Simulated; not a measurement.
# The band structure of Hf₃Te₂

A single layer of Hf₃Te₂ with a square cell, 6.0 Å from its lowest to its highest nuclei, a = 3.626 Å in the plane. These bands were calculated with the PBEsol functional and spin–orbit coupling (a plane-wave cutoff of 420 eV and 10 × 10 × 1 k-points). Zero is the Fermi level.

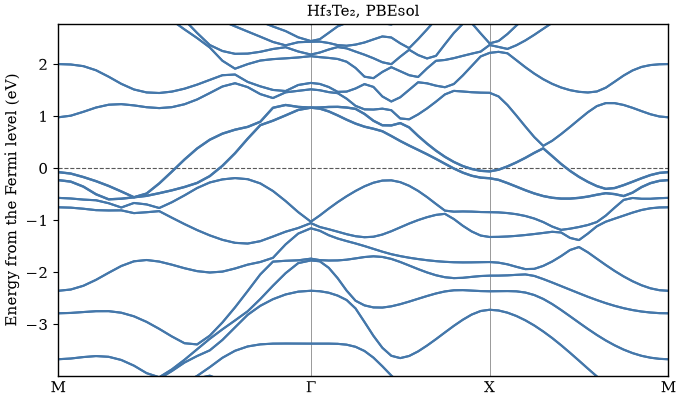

Two bands cross the Fermi level on these lines, each for both spins, so there is no gap. The lowest of them runs from −0.60 eV between M and Γ (about 20 % of the way from M) to 1.16 eV at Γ. Another, higher up, runs from −0.56 eV between M and Γ (about 30 % of the way from M) to 1.21 eV between Γ and M (about 10 % of the way from Γ).

Measured cost: 84 s on 4 threads of AMD EPYC 9B45 (Zen 5), shared host (SCF and bands, PBEsol, spin-orbit, Hf3Te2, 5 atoms, k-mesh 10×10×1, cutoff 420 eV).
